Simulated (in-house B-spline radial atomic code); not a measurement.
**Am²⁵⁺: binding energies from hole states**

How tightly is each shell of Am²⁵⁺ bound, and how much do the other electrons relax when one leaves?

Program: in-house B-spline radial atomic code version 1. Level of theory: Dirac-Hartree-Fock, average of configuration, Fermi nucleus, basis-set limit. These are calculated values, not measurements, unless marked.

## Step 1: What is computed

| Quantity | Value |
| --- | --- |
| element | americium (Z = 95) |
| charge | +25 |
| electrons | 70 |
| configuration | [Xe] 4f14 5d2 |
| Hamiltonian | Dirac-Coulomb |
| nucleus | Fermi, rms radius 5.905 fm |

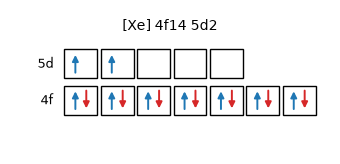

The shells outside the core, filled by Hund's rule for the drawing.

The boxes draw the filling by Hund's rule, which heavy ions in jj coupling don't follow; these runs average over all states of the configuration.

Settings, as recorded:

```ini
Z = 95
electrons = 70.0
configuration = [Xe] 4f14 5d2
hamiltonian = dirac
method = hf
spin_polarised = False
nucleus = fermi
rms_radius = 5.9048
mass_number = 243
atomic_mass = 243.061379889
speed_of_light = 137.035999084
```

From the earlier run of the reference: total energy -30243.668421 hartree. Levels, eight at most:

| orbital | occupation | energy (eV) | <r> (bohr) |
| --- | --- | --- | --- |
| 4d5/2 | 6 | -1468.41 | 0.3409 |
| 4f5/2 | 6 | -1095.88 | 0.3246 |
| 4f7/2 | 8 | -1081.78 | 0.3295 |
| 5s1/2 | 2 | -954.73 | 0.6016 |
| 5p1/2 | 2 | -874.47 | 0.6156 |
| 5p3/2 | 4 | -792.81 | 0.6733 |
| 5d3/2 | 0.8 | -679.64 | 0.7084 |
| 5d5/2 | 1.2 | -665.74 | 0.7250 |

## Step 2: The 3d3/2 hole

In configurations, a minus sign after the shell means j = l − 1/2 and a plus sign j = l + 1/2; the count of electrons follows.

Settings: those of step 1 with these lines changed.

```diff
@@ -1,4 +1,4 @@
 Z = 95
-electrons = 70.0
-configuration = [Xe] 4f14 5d2
+electrons = 69.0
+configuration = 1s2 2s2 2p6 3s2 3p6 3d-3 3d+6 4s2 4p6 4d10 4f14 5s2 5p6 5d2
 hamiltonian = dirac
```

Main fields of the result record, rounded:

```text
{
  "status": "converged",
  "scf [iteration, energy, orbital gradient]": [
    [1, -29860.1807396, 5.75],
    [2, -30029.7995716, 3.07],
    [3, -30064.9817258, 0.902],
    [4, -30068.4847664, 0.241],
    [5, -30068.7663443, 0.118],
    [6, -30068.8277744, 0.00332],
    [7, -30068.8277991, 0.000433],
    [8, -30068.8277998, 2.69e-05],
    [9, -30068.8277998, 3.51e-07]
  ],
  "energy [hartree]": {"total": -30068.8277998, "kinetic": 37496.8585496, "nuclear": -76399.1682924, "coulomb": 9291.32248941, "exact_exchange": -457.840546343},
  "breit [hartree]": {"gaunt": 46.72831, "retardation": -4.899464, "frequency_dependence": -1.181094},
  "qed [hartree]": {"self_energy": 39.03785, "uehling": -10.22315, "wichmann_kroll": 0.5643799},
  "total_with_corrections [hartree]": -29998.7623515,
  "orbitals [hartree, bohr; first row names the columns]": [
    ["name", "occ", "eps", "<r>"],
    ["1s1/2", 2.0, -4657.0118, 0.013016],
    ["2s1/2", 2.0, -911.6952, 0.053742],
    ["2p1/2", 2.0, -880.19359, 0.043359],
    ["2p3/2", 4.0, -714.94108, 0.053959],
    ["3s1/2", 2.0, -255.78952, 0.13956],
    ["3p1/2", 2.0, -241.30853, 0.13093],
    ["3p3/2", 4.0, -202.53515, 0.14964],
    ["3d3/2", 3.0, -180.63234, 0.12947],
    ["3d5/2", 6.0, -172.9335, 0.13429],
    ["4s1/2", 2.0, -86.235967, 0.30032],
    ["4p1/2", 2.0, -79.67089, 0.29783],
    ["4p3/2", 4.0, -68.969735, 0.33215],
    ["4d3/2", 4.0, -58.497818, 0.3261],
    ["4d5/2", 6.0, -56.576707, 0.33652],
    ["4f5/2", 6.0, -42.851316, 0.31854],
    ["4f7/2", 8.0, -42.39278, 0.32266],
    ["5s1/2", 2.0, -36.810417, 0.59363],
    ["5p1/2", 2.0, -33.829645, 0.60647],
    ["5p3/2", 4.0, -30.721502, 0.66252],
    ["5d3/2", 0.8, -26.504941, 0.69408],
    ["5d5/2", 1.2, -25.98439, 0.70977]
  ],
  "sum_r [bohr^k]": {"-1": 804.3957, "1": 19.568, "2": 8.920785},
  "energy_minus_base [hartree]": 174.840621,
  "energy_minus_base_with_corrections [hartree]": 174.494731
}
```

It took 0.83 s on 1 thread, shared host.

energy_minus_base is the energy less that of the reference run.

## Step 3: The 3d5/2 hole

Settings: those of step 2 with these lines changed.

```diff
@@ -2,3 +2,3 @@
 electrons = 69.0
-configuration = 1s2 2s2 2p6 3s2 3p6 3d-3 3d+6 4s2 4p6 4d10 4f14 5s2 5p6 5d2
+configuration = 1s2 2s2 2p6 3s2 3p6 3d-4 3d+5 4s2 4p6 4d10 4f14 5s2 5p6 5d2
 hamiltonian = dirac
```

Results of the run:

```text
{
  "status": "converged",
  "scf [iteration, energy, orbital gradient]": [
    [1, -29868.1338726, 5.73],
    [2, -30037.5716672, 3.1],
    [3, -30072.6401148, 0.907],
    [4, -30076.1323484, 0.248],
    [5, -30076.4133682, 0.116],
    [6, -30076.4745741, 0.00349],
    [7, -30076.474599, 0.000429],
    [8, -30076.4745997, 2.71e-05],
    [9, -30076.4745997, 3.46e-07]
  ],
  "energy [hartree]": {"total": -30076.4745997, "kinetic": 37520.243614, "nuclear": -76435.0969672, "coulomb": 9296.51030799, "exact_exchange": -458.131554395},
  "breit [hartree]": {"gaunt": 46.84886, "retardation": -4.901198, "frequency_dependence": -1.175621},
  "qed [hartree]": {"self_energy": 39.01854, "uehling": -10.22267, "wichmann_kroll": 0.564355},
  "total_with_corrections [hartree]": -30006.3037472,
  "orbitals [hartree, bohr; first row names the columns]": [
    ["name", "occ", "eps", "<r>"],
    ["1s1/2", 2.0, -4656.6268, 0.013016],
    ["2s1/2", 2.0, -911.40189, 0.053747],
    ["2p1/2", 2.0, -880.10691, 0.043378],
    ["2p3/2", 4.0, -714.48613, 0.053955],
    ["3s1/2", 2.0, -255.70154, 0.13959],
    ["3p1/2", 2.0, -241.67752, 0.13091],
    ["3p3/2", 4.0, -202.26504, 0.14971],
    ["3d3/2", 4.0, -180.62053, 0.12886],
    ["3d5/2", 5.0, -172.77589, 0.13503],
    ["4s1/2", 2.0, -86.222144, 0.30037],
    ["4p1/2", 2.0, -79.690441, 0.2978],
    ["4p3/2", 4.0, -68.943714, 0.33225],
    ["4d3/2", 4.0, -58.55936, 0.32644],
    ["4d5/2", 6.0, -56.518351, 0.3362],
    ["4f5/2", 6.0, -42.940042, 0.31789],
    ["4f7/2", 8.0, -42.324435, 0.32326],
    ["5s1/2", 2.0, -36.806868, 0.59368],
    ["5p1/2", 2.0, -33.832915, 0.60644],
    ["5p3/2", 4.0, -30.714773, 0.66265],
    ["5d3/2", 0.8, -26.518619, 0.69377],
    ["5d5/2", 1.2, -25.969586, 0.71016]
  ],
  "sum_r [bohr^k]": {"-1": 804.7739, "1": 19.5663, "2": 8.922335},
  "energy_minus_base [hartree]": 167.193821,
  "energy_minus_base_with_corrections [hartree]": 166.953336
}
```

It took 0.83 s on 1 thread, shared host.

## Step 4: The 4s hole

Settings: those of step 3 with these lines changed.

```diff
@@ -2,3 +2,3 @@
 electrons = 69.0
-configuration = 1s2 2s2 2p6 3s2 3p6 3d-4 3d+5 4s2 4p6 4d10 4f14 5s2 5p6 5d2
+configuration = 1s2 2s2 2p6 3s2 3p6 3d10 4s1 4p6 4d10 4f14 5s2 5p6 5d2
 hamiltonian = dirac
```

Results of the run:

```text
{
  "status": "converged",
  "scf [iteration, energy, orbital gradient]": [
    [1, -29964.8829409, 5.59],
    [2, -30124.9424163, 3.2],
    [3, -30156.9675656, 0.98],
    [4, -30160.1593606, 0.297],
    [5, -30160.4212308, 0.106],
    [6, -30160.4766804, 0.00401],
    [7, -30160.4767089, 0.000366],
    [8, -30160.4767093, 3.03e-05],
    [9, -30160.4767093, 4.01e-07]
  ],
  "energy [hartree]": {"total": -30160.4767093, "kinetic": 37558.1581876, "nuclear": -76629.0040357, "coulomb": 9371.83293528, "exact_exchange": -461.463796381},
  "breit [hartree]": {"gaunt": 47.00608, "retardation": -4.929682, "frequency_dependence": -1.180868},
  "qed [hartree]": {"self_energy": 38.85031, "uehling": -10.17529, "wichmann_kroll": 0.5618861},
  "total_with_corrections [hartree]": -30090.306045,
  "orbitals [hartree, bohr; first row names the columns]": [
    ["name", "occ", "eps", "<r>"],
    ["1s1/2", 2.0, -4653.9079, 0.013016],
    ["2s1/2", 2.0, -908.45033, 0.053766],
    ["2p1/2", 2.0, -877.12319, 0.043383],
    ["2p3/2", 4.0, -711.69156, 0.053985],
    ["3s1/2", 2.0, -253.94058, 0.14004],
    ["3p1/2", 2.0, -239.75893, 0.13129],
    ["3p3/2", 4.0, -200.84911, 0.15015],
    ["3d3/2", 4.0, -178.58164, 0.12943],
    ["3d5/2", 6.0, -170.8794, 0.13496],
    ["4s1/2", 1.0, -85.893285, 0.30251],
    ["4p1/2", 2.0, -78.999958, 0.29925],
    ["4p3/2", 4.0, -68.396442, 0.33399],
    ["4d3/2", 4.0, -58.110835, 0.32856],
    ["4d5/2", 6.0, -56.143756, 0.33876],
    ["4f5/2", 6.0, -42.566281, 0.3211],
    ["4f7/2", 8.0, -42.035693, 0.32591],
    ["5s1/2", 2.0, -36.672039, 0.59472],
    ["5p1/2", 2.0, -33.730502, 0.60818],
    ["5p3/2", 4.0, -30.62291, 0.66443],
    ["5d3/2", 0.8, -26.428896, 0.69614],
    ["5d5/2", 1.2, -25.893462, 0.71229]
  ],
  "sum_r [bohr^k]": {"-1": 806.8141, "1": 19.49979, "2": 8.925265},
  "energy_minus_base [hartree]": 83.1917115,
  "energy_minus_base_with_corrections [hartree]": 82.951038
}
```

It took 0.82 s on 1 thread, shared host.

## Step 5: The 4p1/2 hole

Settings: those of step 4 with these lines changed.

```diff
@@ -2,3 +2,3 @@
 electrons = 69.0
-configuration = 1s2 2s2 2p6 3s2 3p6 3d10 4s1 4p6 4d10 4f14 5s2 5p6 5d2
+configuration = 1s2 2s2 2p6 3s2 3p6 3d10 4s2 4p-1 4p+4 4d10 4f14 5s2 5p6 5d2
 hamiltonian = dirac
```

Results of the run:

```text
{
  "status": "converged",
  "scf [iteration, energy, orbital gradient]": [
    [1, -29971.5352135, 5.57],
    [2, -30131.642485, 3.15],
    [3, -30163.5477945, 0.954],
    [4, -30166.7362433, 0.285],
    [5, -30166.99871, 0.103],
    [6, -30167.0540732, 0.00396],
    [7, -30167.0541013, 0.000368],
    [8, -30167.0541017, 2.76e-05],
    [9, -30167.0541017, 4.43e-07]
  ],
  "energy [hartree]": {"total": -30167.0541017, "kinetic": 37567.7855101, "nuclear": -76643.1826087, "coulomb": 9370.21554644, "exact_exchange": -461.872549554},
  "breit [hartree]": {"gaunt": 46.91572, "retardation": -4.921454, "frequency_dependence": -1.183782},
  "qed [hartree]": {"self_energy": 38.98611, "uehling": -10.21068, "wichmann_kroll": 0.5636024},
  "total_with_corrections [hartree]": -30096.8661167,
  "orbitals [hartree, bohr; first row names the columns]": [
    ["name", "occ", "eps", "<r>"],
    ["1s1/2", 2.0, -4654.1312, 0.013015],
    ["2s1/2", 2.0, -908.59016, 0.053758],
    ["2p1/2", 2.0, -877.13413, 0.043387],
    ["2p3/2", 4.0, -711.78523, 0.053982],
    ["3s1/2", 2.0, -254.06202, 0.1399],
    ["3p1/2", 2.0, -239.68575, 0.13142],
    ["3p3/2", 4.0, -200.89892, 0.15014],
    ["3d3/2", 4.0, -178.58551, 0.12941],
    ["3d5/2", 6.0, -170.91603, 0.13495],
    ["4s1/2", 2.0, -85.569663, 0.30161],
    ["4p1/2", 1.0, -79.333824, 0.3003],
    ["4p3/2", 4.0, -68.568451, 0.3337],
    ["4d3/2", 4.0, -57.948466, 0.32881],
    ["4d5/2", 6.0, -56.205244, 0.33862],
    ["4f5/2", 6.0, -42.516041, 0.32114],
    ["4f7/2", 8.0, -42.062816, 0.32583],
    ["5s1/2", 2.0, -36.707189, 0.59517],
    ["5p1/2", 2.0, -33.692361, 0.60772],
    ["5p3/2", 4.0, -30.636613, 0.66428],
    ["5d3/2", 0.8, -26.418082, 0.69627],
    ["5d5/2", 1.2, -25.898912, 0.71219]
  ],
  "sum_r [bohr^k]": {"-1": 806.9641, "1": 19.50006, "2": 8.924033},
  "energy_minus_base [hartree]": 76.6143191,
  "energy_minus_base_with_corrections [hartree]": 76.3909662
}
```

Run time: 0.83 s. Hardware: 1 thread, shared host.

## Step 6: The 4p3/2 hole

Settings: those of step 5 with these lines changed.

```diff
@@ -2,3 +2,3 @@
 electrons = 69.0
-configuration = 1s2 2s2 2p6 3s2 3p6 3d10 4s2 4p-1 4p+4 4d10 4f14 5s2 5p6 5d2
+configuration = 1s2 2s2 2p6 3s2 3p6 3d10 4s2 4p-2 4p+3 4d10 4f14 5s2 5p6 5d2
 hamiltonian = dirac
```

Results of the run:

```text
{
  "status": "converged",
  "scf [iteration, energy, orbital gradient]": [
    [1, -29985.1178272, 5.65],
    [2, -30142.7539474, 3.0],
    [3, -30174.0855145, 0.862],
    [4, -30177.2057089, 0.26],
    [5, -30177.4618964, 0.11],
    [6, -30177.5160323, 0.00382],
    [7, -30177.5160601, 0.000356],
    [8, -30177.5160605, 2.92e-05],
    [9, -30177.5160605, 5.47e-07]
  ],
  "energy [hartree]": {"total": -30177.5160605, "kinetic": 37608.8620904, "nuclear": -76704.5286268, "coulomb": 9380.66028775, "exact_exchange": -462.509811852},
  "breit [hartree]": {"gaunt": 47.01572, "retardation": -4.922559, "frequency_dependence": -1.163759},
  "qed [hartree]": {"self_energy": 38.98938, "uehling": -10.21853, "wichmann_kroll": 0.5641068},
  "total_with_corrections [hartree]": -30107.2133663,
  "orbitals [hartree, bohr; first row names the columns]": [
    ["name", "occ", "eps", "<r>"],
    ["1s1/2", 2.0, -4653.6418, 0.013015],
    ["2s1/2", 2.0, -908.30487, 0.053761],
    ["2p1/2", 2.0, -876.93341, 0.043383],
    ["2p3/2", 4.0, -711.46829, 0.053989],
    ["3s1/2", 2.0, -253.84113, 0.13994],
    ["3p1/2", 2.0, -239.595, 0.1313],
    ["3p3/2", 4.0, -200.63943, 0.15033],
    ["3d3/2", 4.0, -178.40161, 0.12945],
    ["3d5/2", 6.0, -170.68732, 0.13498],
    ["4s1/2", 2.0, -85.484372, 0.30161],
    ["4p1/2", 2.0, -79.085243, 0.2993],
    ["4p3/2", 3.0, -68.521735, 0.33526],
    ["4d3/2", 4.0, -58.062239, 0.32876],
    ["4d5/2", 6.0, -55.994733, 0.33905],
    ["4f5/2", 6.0, -42.482542, 0.32159],
    ["4f7/2", 8.0, -41.92109, 0.3264],
    ["5s1/2", 2.0, -36.683221, 0.5956],
    ["5p1/2", 2.0, -33.718307, 0.60848],
    ["5p3/2", 4.0, -30.599613, 0.66366],
    ["5d3/2", 0.8, -26.416244, 0.69654],
    ["5d5/2", 1.2, -25.876314, 0.71276]
  ],
  "sum_r [bohr^k]": {"-1": 807.61, "1": 19.48075, "2": 8.913881},
  "energy_minus_base [hartree]": 66.1523603,
  "energy_minus_base_with_corrections [hartree]": 66.0437167
}
```

Run time: 0.83 s. Hardware: 1 thread, shared host.

## Step 7: The 4d3/2 hole

Settings: those of step 6 with these lines changed.

```diff
@@ -2,3 +2,3 @@
 electrons = 69.0
-configuration = 1s2 2s2 2p6 3s2 3p6 3d10 4s2 4p-2 4p+3 4d10 4f14 5s2 5p6 5d2
+configuration = 1s2 2s2 2p6 3s2 3p6 3d10 4s2 4p6 4d-3 4d+6 4f14 5s2 5p6 5d2
 hamiltonian = dirac
```

Results of the run:

```text
{
  "status": "converged",
  "scf [iteration, energy, orbital gradient]": [
    [1, -29996.7987597, 5.52],
    [2, -30153.900266, 2.51],
    [3, -30184.6016455, 0.751],
    [4, -30187.6847464, 0.231],
    [5, -30187.9424469, 0.0905],
    [6, -30187.9956857, 0.00454],
    [7, -30187.9957142, 0.00041],
    [8, -30187.9957148, 2.76e-05],
    [9, -30187.9957148, 4.01e-07]
  ],
  "energy [hartree]": {"total": -30187.9957148, "kinetic": 37620.5830883, "nuclear": -76724.7606144, "coulomb": 9379.40349702, "exact_exchange": -463.221685759},
  "breit [hartree]": {"gaunt": 47.06501, "retardation": -4.936275, "frequency_dependence": -1.1789},
  "qed [hartree]": {"self_energy": 39.01364, "uehling": -10.21863, "wichmann_kroll": 0.5641314},
  "total_with_corrections [hartree]": -30117.6483388,
  "orbitals [hartree, bohr; first row names the columns]": [
    ["name", "occ", "eps", "<r>"],
    ["1s1/2", 2.0, -4653.4994, 0.013016],
    ["2s1/2", 2.0, -908.35145, 0.053763],
    ["2p1/2", 2.0, -876.89426, 0.043384],
    ["2p3/2", 4.0, -711.55491, 0.053987],
    ["3s1/2", 2.0, -253.90934, 0.13992],
    ["3p1/2", 2.0, -239.62489, 0.13129],
    ["3p3/2", 4.0, -200.73738, 0.15017],
    ["3d3/2", 4.0, -178.38514, 0.12959],
    ["3d5/2", 6.0, -170.76268, 0.13496],
    ["4s1/2", 2.0, -85.660982, 0.30162],
    ["4p1/2", 2.0, -78.929724, 0.29929],
    ["4p3/2", 4.0, -68.526006, 0.33382],
    ["4d3/2", 3.0, -58.081768, 0.32842],
    ["4d5/2", 6.0, -56.145601, 0.33885],
    ["4f5/2", 6.0, -42.373225, 0.32148],
    ["4f7/2", 8.0, -41.981963, 0.32629],
    ["5s1/2", 2.0, -36.69485, 0.59541],
    ["5p1/2", 2.0, -33.70558, 0.60865],
    ["5p3/2", 4.0, -30.623541, 0.66458],
    ["5d3/2", 0.8, -26.390128, 0.69748],
    ["5d5/2", 1.2, -25.885684, 0.71258]
  ],
  "sum_r [bohr^k]": {"-1": 807.8229, "1": 19.48169, "2": 8.911784},
  "energy_minus_base [hartree]": 55.672706,
  "energy_minus_base_with_corrections [hartree]": 55.6087442
}
```

Wall time 0.82 s (1 thread, shared host).

## Step 8: The 4d5/2 hole

Settings: those of step 7 with these lines changed.

```diff
@@ -2,3 +2,3 @@
 electrons = 69.0
-configuration = 1s2 2s2 2p6 3s2 3p6 3d10 4s2 4p6 4d-3 4d+6 4f14 5s2 5p6 5d2
+configuration = 1s2 2s2 2p6 3s2 3p6 3d10 4s2 4p6 4d-4 4d+5 4f14 5s2 5p6 5d2
 hamiltonian = dirac
```

Results of the run:

```text
{
  "status": "converged",
  "scf [iteration, energy, orbital gradient]": [
    [1, -29999.5656093, 5.55],
    [2, -30155.9602234, 2.53],
    [3, -30186.5484665, 0.758],
    [4, -30189.6107971, 0.23],
    [5, -30189.8659954, 0.092],
    [6, -30189.9188871, 0.00451],
    [7, -30189.9189155, 0.000409],
    [8, -30189.918916, 2.73e-05],
    [9, -30189.9189161, 3.88e-07]
  ],
  "energy [hartree]": {"total": -30189.9189161, "kinetic": 37626.4915603, "nuclear": -76735.3449328, "coulomb": 9382.30834841, "exact_exchange": -463.373891996},
  "breit [hartree]": {"gaunt": 47.09454, "retardation": -4.936568, "frequency_dependence": -1.177381},
  "qed [hartree]": {"self_energy": 39.00882, "uehling": -10.21849, "wichmann_kroll": 0.5641245},
  "total_with_corrections [hartree]": -30119.5454933,
  "orbitals [hartree, bohr; first row names the columns]": [
    ["name", "occ", "eps", "<r>"],
    ["1s1/2", 2.0, -4653.3862, 0.013016],
    ["2s1/2", 2.0, -908.26215, 0.053764],
    ["2p1/2", 2.0, -876.85391, 0.043387],
    ["2p3/2", 4.0, -711.42958, 0.053987],
    ["3s1/2", 2.0, -253.85336, 0.13993],
    ["3p1/2", 2.0, -239.58745, 0.1313],
    ["3p3/2", 4.0, -200.67274, 0.15016],
    ["3d3/2", 4.0, -178.40782, 0.12944],
    ["3d5/2", 6.0, -170.65592, 0.13512],
    ["4s1/2", 2.0, -85.632913, 0.30165],
    ["4p1/2", 2.0, -79.123855, 0.29934],
    ["4p3/2", 4.0, -68.397389, 0.33395],
    ["4d3/2", 4.0, -58.084304, 0.32875],
    ["4d5/2", 5.0, -56.104224, 0.33875],
    ["4f5/2", 6.0, -42.476608, 0.32163],
    ["4f7/2", 8.0, -41.860295, 0.32642],
    ["5s1/2", 2.0, -36.687531, 0.59552],
    ["5p1/2", 2.0, -33.717127, 0.60848],
    ["5p3/2", 4.0, -30.61096, 0.66481],
    ["5d3/2", 0.8, -26.414842, 0.6966],
    ["5d5/2", 1.2, -25.861543, 0.7134]
  ],
  "sum_r [bohr^k]": {"-1": 807.9343, "1": 19.47613, "2": 8.908602},
  "energy_minus_base [hartree]": 53.7495047,
  "energy_minus_base_with_corrections [hartree]": 53.7115897
}
```

Run time: 0.82 s. Hardware: 1 thread, shared host.

## Step 9: What the holes cost

| hole | ΔSCF (eV) | with Breit, QED, recoil (eV) | −ε of the parent (eV) | −ε less ΔSCF (eV) |
| --- | --- | --- | --- | --- |
| 3d3/2 | 4757.66 | 4748.24 | 4784.17 | 26.51 |
| 3d5/2 | 4549.58 | 4543.03 | 4574.94 | 25.37 |
| 4s | 2263.76 | 2257.21 | 2270.95 | 7.19 |
| 4p1/2 | 2084.78 | 2078.70 | 2092.16 | 7.38 |
| 4p3/2 | 1800.10 | 1797.14 | 1805.94 | 5.84 |
| 4d3/2 | 1514.93 | 1513.19 | 1521.18 | 6.25 |
| 4d5/2 | 1462.60 | 1461.57 | 1468.41 | 5.81 |

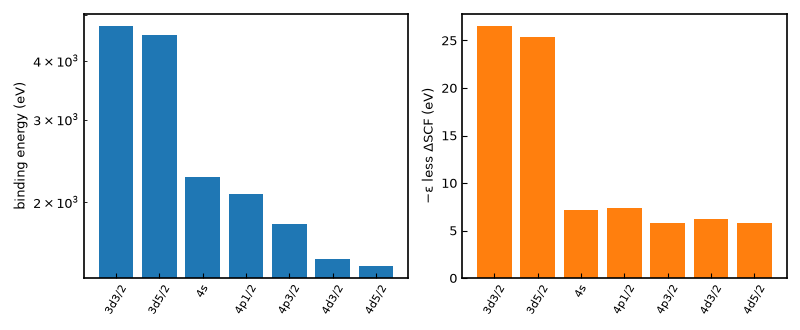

Binding energies (left) and their distance from the parent's orbital energies (right).

**Reading.** Koopmans' values overshoot, as they freeze the orbitals; relaxation lowers the cost by 26.5 eV for 3d3/2 and 5.81 eV for 4d5/2. The spin-orbit splitting of the 3d hole is 205.21 eV with those corrections. Two partly filled shells share a symmetry and can mix in the average, which may lower the energy, in these hole states: 3d3/2; 3d5/2; 4d3/2; 4d5/2. Values are for the free ion, measured from the vacuum level.
